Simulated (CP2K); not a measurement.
**InAs: density, localisation and related maps**

Input file:

```
&GLOBAL
  PROJECT inas_scf
  RUN_TYPE ENERGY_FORCE
  PRINT_LEVEL LOW
&END GLOBAL
&FORCE_EVAL
  METHOD QS
  STRESS_TENSOR ANALYTICAL
  &DFT
    BASIS_SET_FILE_NAME BASIS_MOLOPT_UZH
    POTENTIAL_FILE_NAME POTENTIAL_UZH
    &MGRID
      CUTOFF 450
      REL_CUTOFF 60
      NGRIDS 4
    &END MGRID
    &QS
      METHOD GPW
      EPS_DEFAULT 1.0E-10
    &END QS
    &KPOINTS
      SCHEME MONKHORST-PACK 7 7 4
      GAMMA_CENTERED T
      SYMMETRY T
      SYMMETRY_BACKEND SPGLIB
    &END KPOINTS
    &SCF
      SCF_GUESS ATOMIC
      EPS_SCF 1.0E-6
      MAX_SCF 100
      ADDED_MOS 14
      CHOLESKY OFF
      EPS_EIGVAL 1.0E-7
      &DIAGONALIZATION ON
        ALGORITHM STANDARD
      &END DIAGONALIZATION
      &MIXING ON
        METHOD BROYDEN_MIXING
        ALPHA 0.4
        BETA 1.5
        NBUFFER 8
      &END MIXING
      &SMEAR ON
        METHOD GAUSSIAN
        SIGMA [eV] 0.023
      &END SMEAR
    &END SCF
    &XC
      &XC_FUNCTIONAL PBE
      &END XC_FUNCTIONAL
    &END XC
    &PRINT
      &KPOINTS ON
      &END KPOINTS
      &MULLIKEN ON
      &END MULLIKEN
      &MO ON
        ENERGIES T
        OCCUPATION_NUMBERS T
        &EACH
          QS_SCF 0
        &END EACH
        ADD_LAST NUMERIC
      &END MO
      &LOWDIN ON
      &END LOWDIN
      &HIRSHFELD ON
        SHAPE_FUNCTION DENSITY
      &END HIRSHFELD
      &E_DENSITY_CUBE ON
        STRIDE 1
      &END E_DENSITY_CUBE
      &V_HARTREE_CUBE ON
        STRIDE 1
      &END V_HARTREE_CUBE
      &ELF_CUBE ON
        STRIDE 1
      &END ELF_CUBE
    &END PRINT
  &END DFT
  &SUBSYS
    &CELL
      A 4.3113997005 0.0000000000 0.0000000000
      B -2.1556998503 3.7337816665 0.0000000000
      C 0.0000000000 0.0000000000 7.0887855800
      PERIODIC XYZ
    &END CELL
    &COORD
      SCALED
      In  0.3333333333 0.6666666667 0.0005881400
      In  0.6666666667 0.3333333333 0.5005881400
      As  0.3333333333 0.6666666667 0.3749118600
      As  0.6666666667 0.3333333333 0.8749118600
    &END COORD
    &KIND In
      BASIS_SET TZVP-MOLOPT-PBE-GTH-q13
      POTENTIAL GTH-PBE-q13
    &END KIND
    &KIND As
      BASIS_SET TZVP-MOLOPT-PBE-GTH-q5
      POTENTIAL GTH-PBE-q5
    &END KIND
    &PRINT
      &ATOMIC_COORDINATES ON
      &END ATOMIC_COORDINATES
      &CELL ON
      &END CELL
      &SYMMETRY ON
      &END SYMMETRY
    &END PRINT
  &END SUBSYS
  &PRINT
    &FORCES ON
    &END FORCES
    &STRESS_TENSOR ON
    &END STRESS_TENSOR
  &END PRINT
&END FORCE_EVAL
```

Command:

```sh
OMP_NUM_THREADS=1 cp2k.psmp -i inas_scf.inp -o inas_scf.out
```

Below, planes, directions and counts refer to the conventional cell (a = 4.31 Å, b = 4.31 Å, c = 7.09 Å, α = 90.00°, β = 90.00°, γ = 120.00°).

Space group P6₃mc; a structure from a database of computed crystals, not necessarily the ambient phase; computed pressure about 2 GPa in this cell.

Computed with Kohn-Sham DFT of a periodic cell, PBE, GTH-PBE with UZH-TZVP basis (CP2K 2026.2).

In a pseudopotential calculation such maps are meaningful between the atoms, not at the nuclei.

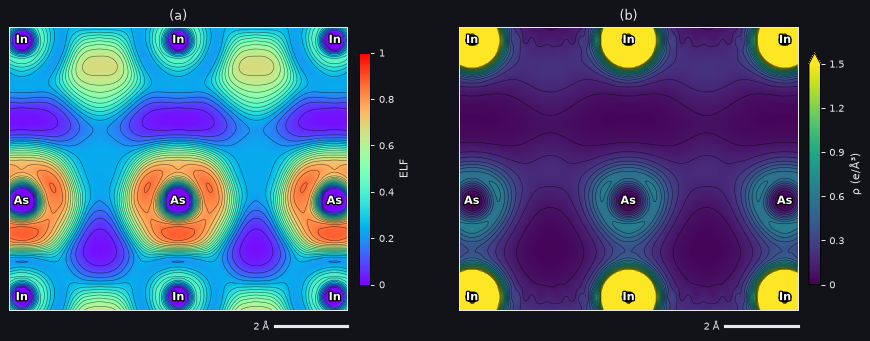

Figure 1. (a) ELF; (b) valence charge density (pseudo) on the (100) plane of the conventional cell.

> What do the fields say about this system?

- The section cuts through In and As sites.
- In–As (2.65 Å): ρ is about 0.38 e/Å³ halfway; the ELF is about 0.55 at the midpoint.
- Between the atoms the lowest density in this plane is 0.02 e/Å³.

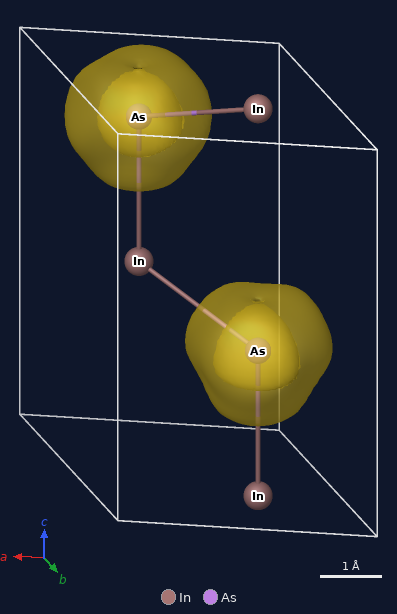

Figure 2. Isosurface of the electron localisation function at 0.75 (yellow), seen at an oblique angle. Only the valence region is drawn (cores and ρ < 0.01 e/Å³ removed). Sticks mark near contacts.

> Describe the localisation domains.

The ELF exceeds this value in two regions wrapped around As (the valence shell of each), counted in one cell of 4 atoms. Any copies at cell faces, edges or corners count once. Profiles from the grid: In–As (2.64 Å): the ELF is about 0.55 at the midpoint.

Cost: the PBE single point behind this (4 atoms in its input) took 84 s of wall time on one thread of Arm Neoverse V2. The host was shared with other jobs.
